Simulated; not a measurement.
# LiZn (Fd-3m): bands and what follows from them

What do the bands of LiZn (Fd-3m) imply? The runs give the Fermi surface and transport coefficients.

Computed with an electronic-structure code (DFT PBEsol, scalar-relativistic, plane waves, PAW, unless a step's input says otherwise).

5 further runs of the same task are left out: 5 set aside as unsound or not needed. Runs told in other sessions of the task aren't counted.

### Step 1. The structure to begin with

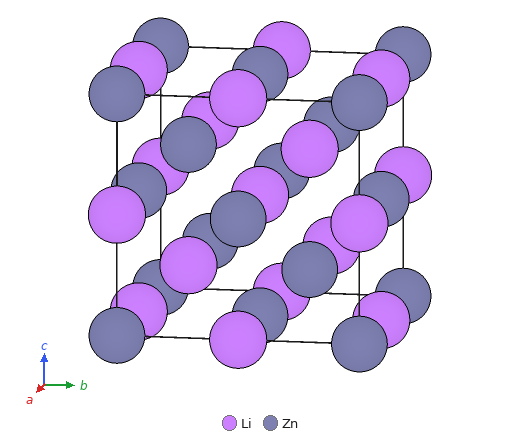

The starting structure, seen slightly off an axis (lithium purple, zinc blue). Atoms on the faces are drawn again on the opposite ones. The cell drawn here is the conventional one.

Structure file:

```xyz
4
Lattice="0.0000 3.1110 3.1110 3.1110 0.0000 3.1110 3.1110 3.1110 0.0000" Properties=species:S:1:pos:R:3 pbc="T T T"
Li    3.1110    3.1110    3.1110
Li    4.6665    4.6665    4.6665
Zn    0.0000    0.0000    0.0000
Zn    1.5555    1.5555    1.5555
```

The cell is the deposited one, not relaxed. An earlier run on this cell at PBEsol gave -3.18 GPa at 15.055 Å³/atom (10×10×10 mesh), a metal on this mesh. The cell is stretched at this level.

### Step 2. Bands on a fine mesh, Fermi surface

input.yaml

```yaml
crystal:
  lattice:
    - [0.0, 3.1109997716, 3.1109997716]
    - [3.1109997716, 0.0, 3.1109997716]
    - [3.1109997716, 3.1109997716, 0.0]
  atoms:
    - { symbol: Li, position: [0.5, 0.5, 0.5] }
    - { symbol: Li, position: [0.75, 0.75, 0.75] }
    - { symbol: Zn, position: [0.0, 0.0, 0.0] }
    - { symbol: Zn, position: [0.25, 0.25, 0.25] }
basis:
  ecutwfc: 420
  ecutrho_ratio: 4
kpoints:
  mp_grid: { grid: [10, 10, 10] }
hamiltonian:
  xc: pbesol
scf:
  occupations: { method: gaussian, width: 0.05 }
output:
  forces: true
  stress: true
  eigenvalues: true
  eigenstates:
    nscf_kmesh: { grid: [12, 12, 12] }
    de_dk: true
    e_range: [-2.5, 2.5]
  write_density: true
  write_potential: true
  elf: true
  volumetric_format: npy
```

Started as:

```sh
$ dft run input.yaml --threads 4 --pin off --max-ram 9216MiB --backend cpu --events-out ev --progress --plain --runs-dir out
```

The program printed:

```text
Warning: RAYON_NUM_THREADS=4 ignored (pool sized by the plan → 4); use --threads N
Engine: dft, aarch64-unknown-linux-gnu
Pseudopotentials: kind: paw
Pseudopotential: Li, paw, valence charge 3, recommended cutoff 420 eV (normal), Li.paw
Pseudopotential: Zn, paw, valence charge 12, recommended cutoff 420 eV (normal), Zn.paw
Functional definition: PBEsol
  exchange = pbesol_x
  correlation = pbesol_c
Crystal: 4 atoms, lattice volume = 60.218 Å³
Basis set: ecut = 420 eV, 1243 PW (Γ), exchange–correlation on 60×60×60 points (8 copies of the dense FFT grid, shifted against one another)
Bands: 19, of which v1, the nominal top of the filled ones, is band 15 counted from 1 (14 counted from 0)
Symmetry: 48 space group operations
Space group: Fd-3m (ITA 227), of the structure as read, at distance tolerance 3.9e-5 Å
k-points: 47 of 1000
Non-local potential: Li, projectors of the file, l = 0: 3, l = 1: 2, l = 2: 1
Non-local potential: Zn, projectors of the file, l = 0: 2, l = 1: 2, l = 2: 3, l = 3: 1
PAW form: soft (Blöchl's): semilocal exchange-correlation on the pseudo side does not see the compensation charge
PAW frozen core: Zn, regenerated for the run's functional, and the local potential with it (the file was generated under x = pbe(κ = 0.804, μ = 0.2195149727645171), c = pbe(β = 0.06672455060314922))
PAW one-centre angular grid: Li, 110 points (default); XC on 64 Gauss nodes
PAW one-centre angular grid: Zn, 590 points (default); XC on 64 Gauss nodes
Initial density: superposition of atomic densities (neutral atoms: chi_scale 0, normalization atom), corrected by the library's trained network
Initial wavefunctions: pseudopotential atomic-orbital guess
Functional: x = pbesol(κ = 0.804, μ = 0.12345679012345678), c = pbesol(β = 0.046)
SCF iter   1: F=—  HF=-6968.560243 eV  |F-HF|=—  |Δ(HF+E_count)|=         —  Δρ=2.13e-3  dr2=1.13e-3  ethr=1.77e-3  ⟨swp⟩=6.0  Hψ=4054  notcnv=0
preconditioner: auto → none  [insulator: Δε(μ)=0.085 eV  Ē_g=9.706 eV  σ=0.050 eV  W_gap=0.76  n_scr=14 (ndim 8)  ℏωp=24.4 eV  f_vac=0.000  D(μ)=0.90/eV (n_scr^D=0)  ε∞_Penn≈7.3]
SCF iter   2: F=—  HF=-6968.556930 eV  |F-HF|=—  |Δ(HF+E_count)|=   3.31e-3  Δρ=8.17e-4  dr2=1.44e-4  ethr=3.75e-6  ⟨swp⟩=2.0  Hψ=1974  notcnv=0  defer=1
SCF iter   3: F=—  HF=-6968.556771 eV  |F-HF|=—  |Δ(HF+E_count)|=   1.59e-4  Δρ=8.90e-5  dr2=3.96e-6  ethr=4.79e-7  ⟨swp⟩=2.0  Hψ=1540  notcnv=0  defer=4
SCF iter   4: F=—  HF=-6968.556772 eV  |F-HF|=—  |Δ(HF+E_count)|=   5.81e-7  Δρ=1.57e-4  dr2=8.42e-6  ethr=1.32e-8  ⟨swp⟩=2.0  Hψ=1582  notcnv=0  defer=1
SCF iter   5: F=—  HF=-6968.556768 eV  |F-HF|=—  |Δ(HF+E_count)|=   4.11e-6  Δρ=1.40e-5  dr2=8.28e-8  ethr=1.32e-8  ⟨swp⟩=2.0  Hψ=1475  notcnv=0  defer=1
SCF iter   6: F=—  HF=-6968.556768 eV  |F-HF|=—  |Δ(HF+E_count)|=   1.84e-7  Δρ=5.48e-7  dr2=7.91e-11  ethr=2.76e-10  ⟨swp⟩=2.7  Hψ=1640  notcnv=0  defer=1
SCF iter   7: F=—  HF=-6968.556768 eV  |F-HF|=—  |Δ(HF+E_count)|=  9.46e-11  Δρ=3.22e-7  dr2=4.23e-11  ethr=1.00e-12  ⟨swp⟩=6.7  Hψ=4250  notcnv=0
SCF iter   8: F=-6968.556768 eV  HF=-6968.556768 eV  |F-HF|=2.73e-12  |Δ(HF+E_count)|=  1.18e-11  Δρ=6.69e-8  dr2=1.66e-12  ethr=1.00e-12  ⟨swp⟩=4.1  Hψ=3941  notcnv=0
SCF 1 converged in 8 iterations: F = -6968.556768 eV  dr2 = 1.66e-12
NSCF: frozen V_eff on 72 k-points
SCF converged after 8 iterations
Free energy (F): -6968.556768 eV
Harris-Foulkes:  -6968.556768 eV  (|F-HF|=2.73e-12)
Internal energy: -6968.555662 eV  (E = F + TS)
E sigma→0 (E₀):  -6968.556215 eV
Entropy (-TS):   -0.001106 eV (-0.277 meV/atom)
Fermi energy:    6.017483 eV
--- Per-component energies (eV) ---
  E_band       = -154.400363
  E_kinetic    = 305.765579
  E_local      = -3924.495996  (includes V_loc(G=0)·N_el)
  E_nonlocal   = 1155.065903
  E_hartree    = 1622.392023
  E_xc         = -293.343924
  E_vxc        = -133.370594  (∫ρ·V_xc dr)
  E_paw        = -3612.914127  (= ΣΔE_a)
  E_vpaw       = -802.148709  (= ΣTr[D̂ρ^β])
  E_aug_tail   = -0.000694  (compensation charges beyond the density's cutoff)
  E_ewald      = -2222.619135
  E_core_change = 1.594710  (= ΣΔE_core)
  E_smearing   = -0.001106  (= −TS)
  E_closure    = -0.000000  (closes the sum)
  Σ components = -6968.556768   (vs F -6968.556768, Δ=0.00e0)
--- Forces (eV/Å), atoms counted from 1 ---
  atom   1  Li    -0.00000000     0.00000000    -0.00000000
  atom   2  Li    -0.00000000    -0.00000000    -0.00000000
  atom   3  Zn     0.00000000     0.00000000    -0.00000000
  atom   4  Zn    -0.00000000    -0.00000000    -0.00000000
  max |Σ_I F_I| component: 3.70e-17 eV/Å
--- Stress (GPa, compression-positive) ---
       -3.175637      -0.000000       0.000000
       -0.000000      -3.175637       0.000000
       -0.000000       0.000000      -3.175637
  P = ⅓ Tr σ = -3.1756 GPa (-31.756 kbar)
--- Band table (eV; the first three rows and the last of 47) ---
  k-point 0: bands = ["-39.2148", "-39.1637", "-1.4037", "-1.0613", "-1.0613", "-1.0613", "-1.0435", "-1.0435", "-0.6746", "-0.6746", "-0.6746", "-0.4928", "-0.4928", "9.5295", "9.5295", "9.5295", "9.6651", "9.6651", "9.6651"]
  k-point 1: bands = ["-39.2139", "-39.1646", "-1.3218", "-1.0876", "-1.0876", "-1.0574", "-1.0099", "-1.0099", "-0.6767", "-0.6767", "-0.6633", "-0.4920", "-0.4920", "7.7559", "8.8786", "8.8786", "10.2276", "10.4769", "10.4769"]
  k-point 2: bands = ["-39.2112", "-39.1672", "-1.1323", "-1.1051", "-1.1051", "-1.0410", "-0.9779", "-0.9779", "-0.6759", "-0.6759", "-0.5781", "-0.4919", "-0.4919", "5.9685", "8.3683", "8.3683", "9.9725", "10.6522", "10.6522"]
  k-point 46: bands = ["-39.1890", "-39.1890", "-1.1450", "-1.1450", "-0.9731", "-0.9731", "-0.8075", "-0.8075", "-0.7454", "-0.7454", "-0.4476", "-0.4476", "2.1955", "2.1955", "4.7118", "4.7118", "10.4740", "10.4740", "12.9016"]
--- Fermi surface from the table of eigenstates, both spin states counted (twice the sheets' area in a run without spin) ---
  How far the three rows differ hints at the mesh's error and does not bound it.
  reading                E - E_F (eV)   area (Å⁻²)  resistivity times mean free path along x, y, z (Ω·m²), under one mean free path over the surface
  by tetrahedra                0.0967       34.094  8.9667e-16  8.9667e-16  8.9667e-16
  by the states' slopes  not read: the table lacks a row of a band that the level cuts (widen output.eigenstates.e_range, raise output.eigenstates.top_band)
  on every second point        0.1027       33.192  9.2105e-16  9.2105e-16  9.2105e-16
```

It took 2.3 s on 4 threads of Arm Neoverse V1, shared host; peak memory 0.38 GiB.

In short: volume 15.055 Å³/atom, pressure -3.18 GPa, a metal on this mesh.

Bands that cross the Fermi level on the 12×12×12 mesh (edges cut at 2.5 eV from it):

| spin | band | lowest (eV) | highest (eV) |
| --- | --- | --- | --- |
| both | 14 | -2.43 | 2.32 |
| both | 15 | -1.73 | 2.50 |
| both | 16 | -1.35 | 2.50 |

Axes a, b and c in the maps are those of this run's conventional cell (a, b, c = 6.222, 6.222, 6.222 Å).

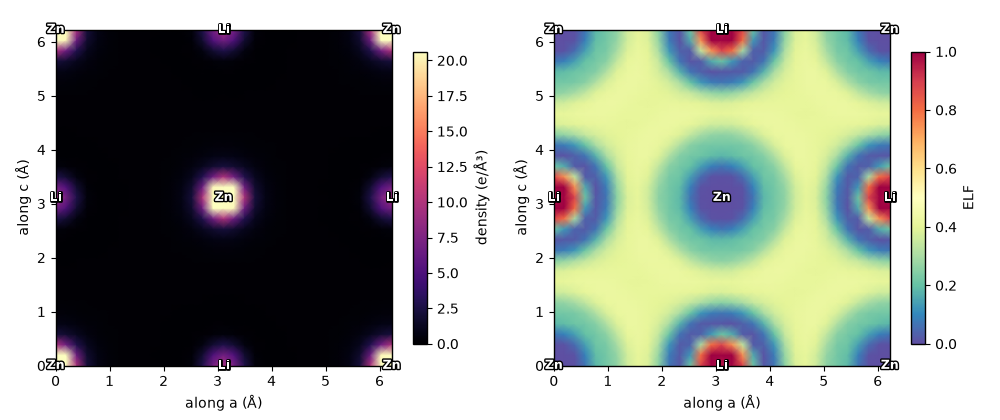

Density (left) and ELF (right) in a lattice plane of the grid's cell (edges 6.22 and 6.22 Å, at 0.000 of the third edge), which holds Li and Zn. Only atoms in the plane are labelled; the density scale stops at 20.63 e/Å³. Both are smooth fields of the valence electrons: close to the nuclei they are not physical.

### Step 3. States of the whole zone by energy, transport at constant relaxation time

Edit input.yaml of step 2 so:

```diff
@@ -23,9 +23,2 @@
   eigenvalues: true
-  eigenstates:
-    nscf_kmesh: { grid: [12, 12, 12] }
-    de_dk: true
-    e_range: [-2.5, 2.5]
-  write_density: true
-  write_potential: true
-  elf: true
-  volumetric_format: npy
+  states_by_energy: { minimum_broadening: 0.05 }
```

Started as:

```sh
$ dft run input.yaml --threads 4 --pin off --max-ram 9216MiB --backend cpu --events-out ev --progress --plain --runs-dir out
```

The program printed:

```text
Warning: RAYON_NUM_THREADS=4 ignored (pool sized by the plan → 4); use --threads N
Engine: dft, aarch64-unknown-linux-gnu
Pseudopotentials: kind: paw
Pseudopotential: Li, paw, valence charge 3, recommended cutoff 420 eV (normal), Li.paw
Pseudopotential: Zn, paw, valence charge 12, recommended cutoff 420 eV (normal), Zn.paw
Functional definition: PBEsol
  exchange = pbesol_x
  correlation = pbesol_c
Crystal: 4 atoms, lattice volume = 60.218 Å³
Basis set: ecut = 420 eV, 1243 PW (Γ), exchange–correlation on 60×60×60 points (8 copies of the dense FFT grid, shifted against one another)
Bands: 19, of which v1, the nominal top of the filled ones, is band 15 counted from 1 (14 counted from 0)
Symmetry: 48 space group operations
Space group: Fd-3m (ITA 227), of the structure as read, at distance tolerance 3.9e-5 Å
k-points: 47 of 1000
Non-local potential: Li, projectors of the file, l = 0: 3, l = 1: 2, l = 2: 1
Non-local potential: Zn, projectors of the file, l = 0: 2, l = 1: 2, l = 2: 3, l = 3: 1
PAW form: soft (Blöchl's): semilocal exchange-correlation on the pseudo side does not see the compensation charge
PAW frozen core: Zn, regenerated for the run's functional, and the local potential with it (the file was generated under x = pbe(κ = 0.804, μ = 0.2195149727645171), c = pbe(β = 0.06672455060314922))
PAW one-centre angular grid: Li, 110 points (default); XC on 64 Gauss nodes
PAW one-centre angular grid: Zn, 590 points (default); XC on 64 Gauss nodes
Initial density: superposition of atomic densities (neutral atoms: chi_scale 0, normalization atom), corrected by the library's trained network
Initial wavefunctions: pseudopotential atomic-orbital guess
Functional: x = pbesol(κ = 0.804, μ = 0.12345679012345678), c = pbesol(β = 0.046)
SCF iter   1: F=—  HF=-6968.560243 eV  |F-HF|=—  |Δ(HF+E_count)|=         —  Δρ=2.13e-3  dr2=1.13e-3  ethr=1.77e-3  ⟨swp⟩=6.0  Hψ=4054  notcnv=0
preconditioner: auto → none  [insulator: Δε(μ)=0.085 eV  Ē_g=9.706 eV  σ=0.050 eV  W_gap=0.76  n_scr=14 (ndim 8)  ℏωp=24.4 eV  f_vac=0.000  D(μ)=0.90/eV (n_scr^D=0)  ε∞_Penn≈7.3]
SCF iter   2: F=—  HF=-6968.556930 eV  |F-HF|=—  |Δ(HF+E_count)|=   3.31e-3  Δρ=8.17e-4  dr2=1.44e-4  ethr=3.75e-6  ⟨swp⟩=2.0  Hψ=1974  notcnv=0  defer=1
SCF iter   3: F=—  HF=-6968.556771 eV  |F-HF|=—  |Δ(HF+E_count)|=   1.59e-4  Δρ=8.90e-5  dr2=3.96e-6  ethr=4.79e-7  ⟨swp⟩=2.0  Hψ=1540  notcnv=0  defer=4
SCF iter   4: F=—  HF=-6968.556771 eV  |F-HF|=—  |Δ(HF+E_count)|=   5.04e-8  Δρ=1.57e-4  dr2=8.42e-6  ethr=1.32e-8  ⟨swp⟩=2.0  Hψ=1582  notcnv=0  defer=1
iter 5 did not close the SCF: its close was put off for the readings that it lacked (scf_convergence_deferred on its scf_iter line)
SCF iter   5: F=-6968.556768 eV  HF=-6968.556768 eV  |F-HF|=1.85e-8  |Δ(HF+E_count)|=   3.43e-6  Δρ=1.40e-5  dr2=8.28e-8  ethr=1.32e-8  ⟨swp⟩=2.0  Hψ=1475  notcnv=0  defer=1
SCF iter   6: F=-6968.556768 eV  HF=-6968.556768 eV  |F-HF|=5.00e-11  |Δ(HF+E_count)|=   3.97e-8  Δρ=5.45e-7  dr2=7.84e-11  ethr=2.76e-10  ⟨swp⟩=3.3  Hψ=3505  notcnv=0
SCF 1 converged in 6 iterations: F = -6968.556768 eV  dr2 = 7.84e-11
NSCF: frozen V_eff on 8 k-points
SCF converged after 6 iterations
Free energy (F): -6968.556768 eV
Harris-Foulkes:  -6968.556768 eV  (|F-HF|=5.00e-11)
Internal energy: -6968.555662 eV  (E = F + TS)
E sigma→0 (E₀):  -6968.556215 eV
Entropy (-TS):   -0.001106 eV (-0.277 meV/atom)
Fermi energy:    6.017482 eV
--- Per-component energies (eV) ---
  E_band       = -154.400523
  E_kinetic    = 305.765550
  E_local      = -3924.496311  (includes V_loc(G=0)·N_el)
  E_nonlocal   = 1155.065981
  E_hartree    = 1622.392283
  E_xc         = -293.343909
  E_vxc        = -133.370574  (∫ρ·V_xc dr)
  E_paw        = -3612.914135  (= ΣΔE_a)
  E_vpaw       = -802.149095  (= ΣTr[D̂ρ^β])
  E_aug_tail   = -0.000694  (compensation charges beyond the density's cutoff)
  E_ewald      = -2222.619135
  E_core_change = 1.594710  (= ΣΔE_core)
  E_smearing   = -0.001106  (= −TS)
  E_closure    = 0.000000  (closes the sum)
  Σ components = -6968.556768   (vs F -6968.556768, Δ=0.00e0)
--- Forces (eV/Å), atoms counted from 1 ---
  atom   1  Li     0.00000000     0.00000000    -0.00000000
  atom   2  Li    -0.00000000     0.00000000    -0.00000000
  atom   3  Zn     0.00000000     0.00000000    -0.00000000
  atom   4  Zn     0.00000000     0.00000000    -0.00000000
  max |Σ_I F_I| component: 5.17e-17 eV/Å
--- Stress (GPa, compression-positive) ---
       -3.175631      -0.000000      -0.000000
        0.000000      -3.175631       0.000000
        0.000000      -0.000000      -3.175631
  P = ⅓ Tr σ = -3.1756 GPa (-31.756 kbar)
--- Band table (eV; the first three rows and the last of 47) ---
  k-point 0: bands = ["-39.2148", "-39.1637", "-1.4037", "-1.0613", "-1.0613", "-1.0613", "-1.0435", "-1.0435", "-0.6746", "-0.6746", "-0.6746", "-0.4928", "-0.4928", "9.5295", "9.5295", "9.5295", "9.6651", "9.6651", "9.6651"]
  k-point 1: bands = ["-39.2139", "-39.1646", "-1.3218", "-1.0876", "-1.0876", "-1.0574", "-1.0099", "-1.0099", "-0.6767", "-0.6767", "-0.6633", "-0.4920", "-0.4920", "7.7559", "8.8786", "8.8786", "10.2276", "10.4769", "10.4769"]
  k-point 2: bands = ["-39.2112", "-39.1672", "-1.1323", "-1.1051", "-1.1051", "-1.0410", "-0.9780", "-0.9780", "-0.6759", "-0.6759", "-0.5781", "-0.4919", "-0.4919", "5.9685", "8.3683", "8.3683", "9.9725", "10.6522", "10.6522"]
  k-point 46: bands = ["-39.1890", "-39.1890", "-1.1450", "-1.1450", "-0.9731", "-0.9731", "-0.8075", "-0.8075", "-0.7454", "-0.7454", "-0.4476", "-0.4476", "2.1955", "2.1955", "4.7118", "4.7118", "10.4740", "10.4740", "12.9016"]
```

Wall time 28 s (4 threads of Arm Neoverse V1, shared host); peak memory 0.81 GiB.

In short: volume 15.055 Å³/atom, pressure -3.18 GPa, a metal on this mesh.

A script then sums the file of states by energy over Fermi windows, for rigid-band transport at a constant relaxation time τ. Negative carriers are holes, and the chemical potential counts from the run's Fermi level:

| T (K) | electrons added (10¹⁹ cm⁻³) | chemical potential (eV) | σ/τ xx (10²⁰/Ω m s) | Seebeck xx (μV/K) | Lorenz xx (10⁻⁸ V²/K²) |
| --- | --- | --- | --- | --- | --- |
| 600 | 0 | 0.095 | 11.7 | -2 | 2.43 |
| 600 | 1 | 0.095 | 11.7 | -2 | 2.43 |
| 600 | -1 | 0.094 | 11.7 | -2 | 2.43 |
| 600 | 10 | 0.099 | 11.7 | -2 | 2.43 |
| 600 | -10 | 0.090 | 11.7 | -2 | 2.43 |
| 600 | 100 | 0.142 | 11.8 | -1 | 2.43 |
| 600 | -100 | 0.048 | 11.6 | -2 | 2.43 |
| 900 | 0 | 0.096 | 11.7 | -2 | 2.41 |
| 900 | 1 | 0.097 | 11.7 | -2 | 2.41 |
| 900 | -1 | 0.096 | 11.7 | -2 | 2.41 |
| 900 | 10 | 0.101 | 11.7 | -2 | 2.41 |
| 900 | -10 | 0.092 | 11.7 | -3 | 2.41 |
| 900 | 100 | 0.144 | 11.7 | -2 | 2.41 |
| 900 | -100 | 0.050 | 11.6 | -3 | 2.42 |

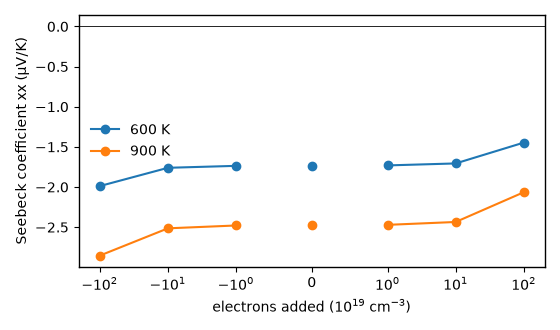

Seebeck coefficient against doping.

### Step 4. Results

```
                               quantity                                             value
       Fermi-surface area, spins summed                                         34.09 Å⁻²
resistivity × mean free path, xx and zz                           0.90, 0.90 × 10⁻¹⁵ Ω m²
                  largest S²σ/τ along x  at 900 K with 100 × 10¹⁹ cm⁻³ holes, S = -3 μV/K
```

On the fine mesh the Fermi surface has sheets from 3 bands. Among the cases computed, S²σ/τ along x is largest at 900 K for hole doping of 100 × 10¹⁹ cm⁻³. That is the edge of the range tried, not a located peak.
